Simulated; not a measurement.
# Atoms in ZrP₂

ZrP₂ (space group Pnma, No. 62); a = 6.500 Å, b = 3.519 Å and c = 8.775 Å. This is the relaxed structure, by r²SCAN with rVV10 dispersion.

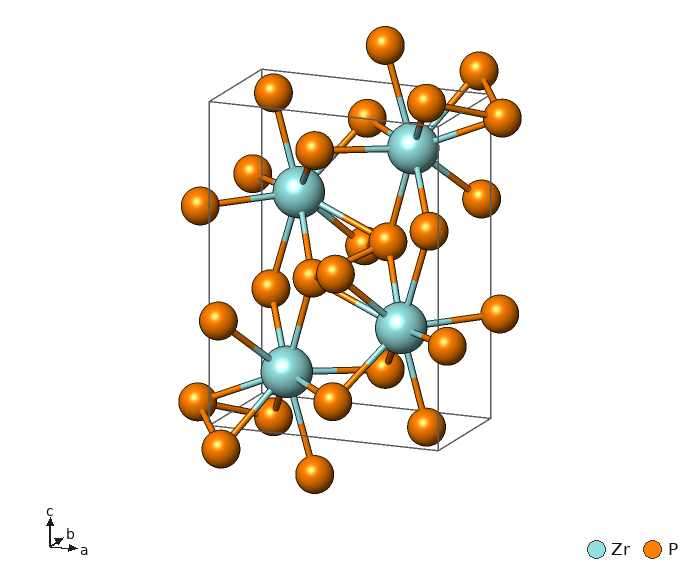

The frame is the conventional cell. Atoms beyond the cell are drawn where they complete the neighbours of those inside.

Around each Zr lie nine P, 2.71–2.81 Å away. The bonds link all atoms into one three-dimensional net.

With 4 formula units in a cell of 200.7 Å³ the density is 5.07 g/cm³.

Measured cost: 2.5 min on 8 threads of Arm Neoverse N1, shared host (cell relaxation, r2SCAN+rVV10, ZrP2, 12 atoms, k-mesh 6×8×4, cutoff 500 eV).
